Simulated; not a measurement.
**LiPH2+ (quartet): one geometry, many settings**

Aim: run LiPH2+ (quartet) at one geometry under a spread of methods and options, and see what each costs and gives.

Method: the settings change from run to run; program: unnamed code, Gaussian basis.

28 further runs of the same task are left out: 12 for a known fault of the program, 1 for a mislabelled method, 5 that didn't finish, 10 set aside as unsound or not needed.

**1. What is computed**

The geometry is a PBE0/def2-TZVP stationary point (not a proven minimum) of the parent state, kept for this charge and spin.

4 atoms, charge 1, spin multiplicity 4.

Atoms are counted from 1 here; the program's logs count them from 0.

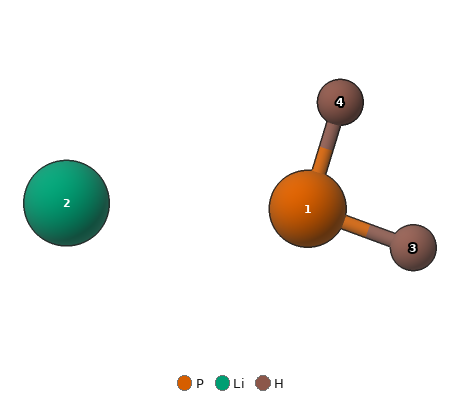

The structure; phosphorus orange, lithium teal, hydrogen brown; atoms are numbered from 1 in the order of the file.

Geometry (Å):

```xyz
4
charge 1, multiplicity 4
P     0.00000    0.02732    0.48896
Li    0.00000   -0.00111   -2.57745
H     0.00000    0.50430    1.83688
H     0.00000   -1.33605    0.88675
```

**2. MRCISD+Q(3,4)/6-31G**

Contents of in.yaml:

```yaml
crystal:
  periodic: [false, false, false]
  atoms:
    - {symbol: P, position_ang: [0.000000, 0.027316, 0.488956]}
    - {symbol: Li, position_ang: [0.000000, -0.001113, -2.577448]}
    - {symbol: H, position_ang: [0.000000, 0.504297, 1.836882]}
    - {symbol: H, position_ang: [0.000000, -1.336050, 0.886751]}
basis:
  gaussian: {orbitals: 6-31G}
total_charge: 1
magnetization: {spin_polarized: false, initial_magnetization: 3}
correlation: {method: fic_mrcisd_q, electrons: outside_noble_gas, active_space: {window: {electrons: 3, orbitals: 4}}}
scf: {lower_state_search: off}
```

Started as:

```console
dft run in.yaml --threads 1 --pin off --events-out ev --progress --plain --max-ram 2393MiB
```

Log:

```text
Functional definition: HF
  name "HF"
  cite "Fock, Z. Phys. 61, 126 (1930) doi:10.1007/BF01340294"
  parent pbe
  exchange = exact_x
  correlation = 0
these checks for a lower state are left out or cut short: stability, starts, cluster_reference, orbital_swaps, neighbouring_geometries, increment
330 factors; integrals over basis functions are off by at most 2.5e-4 eV
mean field evaluation 1: about -9492.6783 eV, gradient 6.0e0 eV
mean field evaluation 2: about -9492.7655 eV, gradient 6.2e0 eV
mean field evaluation 4: about -9493.3173 eV, gradient 5.4e-1 eV
mean field evaluation 8: about -9493.3287 eV, gradient 1.6e-1 eV
mean field evaluation 16: about -9493.3299 eV, gradient 2.8e-6 eV
mean field -9493.32990131 eV, -348.8734390630 hartree, gradient 2.8e-6 eV, S^2 3.750000; 0 other end points of the search recorded, 0 dependent functions left out
reference -9493.32990131 eV, -348.8734390630 hartree; 11, 8 occupied and 15, 18 virtual orbitals, 330 factors
state -9493.32990131 eV, -348.8734390630 hartree
contracted CI cycle   1: correlation 0.00000000 eV, 0.0000000000 hartree, residual 8.02e0 eV
contracted CI cycle   2: correlation -1.47697077 eV, -0.0542776746 hartree, residual 1.40e0 eV
contracted CI cycle   3: correlation -1.53791604 eV, -0.0565173720 hartree, residual 3.21e-1 eV
contracted CI cycle   4: correlation -1.54147795 eV, -0.0566482696 hartree, residual 1.14e-1 eV
contracted CI cycle   5: correlation -1.54203336 eV, -0.0566686806 hartree, residual 6.11e-2 eV
contracted CI cycle   6: correlation -1.54219696 eV, -0.0566746930 hartree, residual 3.00e-2 eV
contracted CI cycle   7: correlation -1.54223341 eV, -0.0566760323 hartree, residual 1.29e-2 eV
contracted CI cycle   8: correlation -1.54223995 eV, -0.0566762729 hartree, residual 5.56e-3 eV
contracted CI cycle   9: correlation -1.54224102 eV, -0.0566763122 hartree, residual 2.11e-3 eV
contracted CI cycle  10: correlation -1.54224115 eV, -0.0566763168 hartree, residual 6.29e-4 eV
state -9493.32990131 eV, -348.8734390630 hartree; corrected -9494.94607251 eV, -348.9328322591 hartree
WARN: 1 active orbitals are nearly empty or full. The corrections depend on them more than the energy does, and are more stable in an active space without them
Total energy: -9494.94607251 eV, -348.9328322591 hartree
Checks for a lower state left out: stability, starts, cluster_reference, orbital_swaps, neighbouring_geometries, increment
```

Wall time 0.42 s (1 thread of Intel Xeon Platinum 8488C, shared host).

From the report: 3 determinants; active occupations 1.00, 1.00, 1.00, 0.00. The report marks this result as in doubt.

**3. NEVPT4(SD)(7,6)/6-31G**

in.yaml, as its differences from that of step 2:

```diff
@@ -11,3 +11,2 @@
 magnetization: {spin_polarized: false, initial_magnetization: 3}
-correlation: {method: fic_mrcisd_q, electrons: outside_noble_gas, active_space: {window: {electrons: 3, orbitals: 4}}}
-scf: {lower_state_search: off}
+correlation: {method: fic_nevpt4_sd, electrons: outside_noble_gas, active_space: {window: {electrons: 7, orbitals: 6}}}
```

Same command.

Log:

```text
Functional definition: HF
  name "HF"
  cite "Fock, Z. Phys. 61, 126 (1930) doi:10.1007/BF01340294"
  parent pbe
  exchange = exact_x
  correlation = 0
330 factors; integrals over basis functions are off by at most 2.5e-4 eV
mean field evaluation 1: about -9492.6783 eV, gradient 6.0e0 eV
mean field evaluation 2: about -9492.7655 eV, gradient 6.2e0 eV
mean field evaluation 4: about -9493.3173 eV, gradient 5.4e-1 eV
mean field evaluation 8: about -9493.3287 eV, gradient 1.6e-1 eV
mean field evaluation 16: about -9493.3299 eV, gradient 2.8e-6 eV
mean field -9493.32990131 eV, -348.8734390630 hartree, gradient 2.8e-6 eV, S^2 3.750000; 2 other end points of the search recorded, 0 dependent functions left out
reference -9493.32990131 eV, -348.8734390630 hartree; 11, 8 occupied and 15, 18 virtual orbitals, 330 factors
state -9493.89379150 eV, -348.8941616452 hartree
state -9493.89379150 eV, -348.8941616452 hartree; corrected -9494.86357386 eV, -348.9298004899 hartree
state -9493.85056711 eV, -348.8925731784 hartree
state -9493.85056711 eV, -348.8925731784 hartree; corrected -9494.85298753 eV, -348.9294114493 hartree
state -9493.89379150 eV, -348.8941616452 hartree; corrected -9494.86357386 eV, -348.9298004899 hartree
Total energy: -9494.86357386 eV, -348.9298004899 hartree
```

Wall time 0.72 s (1 thread of Intel Xeon Platinum 8488C, shared host).

From the report: 55 determinants; active occupations 2.00, 1.97, 1.00, 1.00, 1.00, 0.03.

**4. CCSDT(Q) on ROHF/6-31G**

in.yaml, as its differences from that of step 3:

```diff
@@ -11,2 +11,3 @@
 magnetization: {spin_polarized: false, initial_magnetization: 3}
-correlation: {method: fic_nevpt4_sd, electrons: outside_noble_gas, active_space: {window: {electrons: 7, orbitals: 6}}}
+correlation: {method: ccsdt_q, electrons: outside_noble_gas}
+scf: {omitted_lower_state_checks: [cluster_reference]}
```

Launched as before.

Log:

```text
Functional definition: HF
  name "HF"
  cite "Fock, Z. Phys. 61, 126 (1930) doi:10.1007/BF01340294"
  parent pbe
  exchange = exact_x
  correlation = 0
these checks for a lower state are left out or cut short: cluster_reference
535 factors; integrals over basis functions are off by at most 1.4e-7 eV
mean field evaluation 1: about -9492.6783 eV, gradient 6.0e0 eV
mean field evaluation 2: about -9492.7656 eV, gradient 6.2e0 eV
mean field evaluation 4: about -9493.3173 eV, gradient 5.4e-1 eV
mean field evaluation 8: about -9493.3288 eV, gradient 1.6e-1 eV
mean field evaluation 16: about -9493.3300 eV, gradient 2.8e-6 eV
mean field -9493.32997708 eV, -348.8734418476 hartree, gradient 2.8e-6 eV, S^2 3.750000; 2 other end points of the search recorded, 0 dependent functions left out
6 core orbitals not correlated: weight in the atoms' cores, before any rotation towards them, 1.000 or more for the frozen orbitals, at most 0.000 for the correlated occupied ones
reference -9493.32997708 eV, -348.8734418476 hartree; 5, 2 occupied and 15, 18 virtual orbitals, 535 factors
second order -1.08878235 eV of doubles, -0.01581556 eV of singles
cycle   1  -1.40288238 eV  change   -3.0e-1 eV  update   5.0e-2
cycle   2  -1.58270922 eV  change   -1.8e-1 eV  update   2.4e-2
cycle   3  -1.59857946 eV  change   -1.6e-2 eV  update   8.0e-3
cycle   4  -1.60251687 eV  change   -3.9e-3 eV  update   3.8e-3
cycle   5  -1.60178169 eV  change    7.4e-4 eV  update   2.0e-3
cycle   6  -1.60231489 eV  change   -5.3e-4 eV  update   1.2e-3
cycle   7  -1.60284049 eV  change   -5.3e-4 eV  update   6.1e-4
cycle   8  -1.60266072 eV  change    1.8e-4 eV  update   3.0e-4
cycle   9  -1.60259428 eV  change    6.6e-5 eV  update   1.2e-4
cycle  10  -1.60264201 eV  change   -4.8e-5 eV  update   5.5e-5
cycle  11  -1.60264648 eV  change   -4.5e-6 eV  update   2.6e-5
cycle  12  -1.60264171 eV  change    4.8e-6 eV  update   1.4e-5
cycle  13  -1.60263130 eV  change    1.0e-5 eV  update   8.1e-6
cycle  14  -1.60262961 eV  change    1.7e-6 eV  update   4.7e-6
cycle  15  -1.60263201 eV  change   -2.4e-6 eV  update   3.0e-6
cycle  16  -1.60263379 eV  change   -1.8e-6 eV  update   2.0e-6
cycle  17  -1.60263376 eV  change    2.5e-8 eV  update   1.3e-6
cycle  18  -1.60263311 eV  change    6.5e-7 eV  update   7.6e-7
cycle  19  -1.60263291 eV  change    2.0e-7 eV  update   3.8e-7
perturbative correction -0.00067308 eV, -0.0000247354 hartree
Total energy: -9494.93328308 eV, -348.9323622562 hartree
Checks for a lower state left out: cluster_reference
```

Run time: 1.6 s. Hardware: 1 thread of Intel Xeon Platinum 8488C, shared host.

From the report: correlation -1.6033 eV; T1 0.015; largest double amplitude 0.04.

**5. CISDT/6-31G**

in.yaml, as its differences from that of step 4:

```diff
@@ -11,3 +11,3 @@
 magnetization: {spin_polarized: false, initial_magnetization: 3}
-correlation: {method: ccsdt_q, electrons: outside_noble_gas}
-scf: {omitted_lower_state_checks: [cluster_reference]}
+correlation: {active_space: {ras: {orbitals: [3, 3, 15], electrons: 9, max_holes: 3, max_particles: 3}, fixed_orbitals: true}}
+scf: {lower_state_search: off}
```

Launched as before.

Log:

```text
Functional definition: HF
  name "HF"
  cite "Fock, Z. Phys. 61, 126 (1930) doi:10.1007/BF01340294"
  parent pbe
  exchange = exact_x
  correlation = 0
these checks for a lower state are left out or cut short: stability, starts, cluster_reference, orbital_swaps, neighbouring_geometries, increment
330 factors; integrals over basis functions are off by at most 2.5e-4 eV
mean field evaluation 1: about -9492.6783 eV, gradient 6.0e0 eV
mean field evaluation 2: about -9492.7655 eV, gradient 6.2e0 eV
mean field evaluation 4: about -9493.3173 eV, gradient 5.4e-1 eV
mean field evaluation 8: about -9493.3287 eV, gradient 1.6e-1 eV
mean field evaluation 16: about -9493.3299 eV, gradient 2.8e-6 eV
mean field -9493.32990131 eV, -348.8734390630 hartree, gradient 2.8e-6 eV, S^2 3.750000; 0 other end points of the search recorded, 0 dependent functions left out
reference -9493.32990131 eV, -348.8734390630 hartree; 11, 8 occupied and 15, 18 virtual orbitals, 330 factors
state -9494.92249433 eV, -348.9319657771 hartree
Total energy: -9494.92249433 eV, -348.9319657771 hartree
Checks for a lower state left out: stability, starts, cluster_reference, orbital_swaps, neighbouring_geometries, increment
```

Wall time 4.9 s (1 thread of Intel Xeon Platinum 8488C, shared host).

From the report: 244,142 determinants.

**6. All runs side by side**

Where basis and cores are those of an earlier FCI/6-31G run (-9494.9335 eV), and the state is the same kind, the miss against it is given. † marks a result that the program doubts.

```csv
level,correlated,functions,energy (eV),from FCI (meV),time
"MRCISD+Q(3,4)/6-31G †",outside noble gas,26,-9494.9461,-12.5,0.42 s
"NEVPT4(SD)(7,6)/6-31G",outside noble gas,26,-9494.8636,70.0,0.72 s
CCSDT(Q) on ROHF/6-31G,outside noble gas,26,-9494.9333,0.2,1.6 s
CISDT/6-31G,valence,26,-9494.9225,,4.9 s
```

**7. Outcome**

| quantity | value |
| --- | --- |
| runs | 4 |
| quickest | MRCISD+Q(3,4)/6-31G †, 0.42 s |
| slowest | CISDT/6-31G, 4.9 s |

In words: Total energies in different bases, with other cores or another treatment of relativity can't be set against each other. CISDT/6-31G took 12 times as long as MRCISD+Q(3,4)/6-31G †; the jobs differ in more than the method. Among the correlated runs with a miss given, it spans -13 to +70 meV.
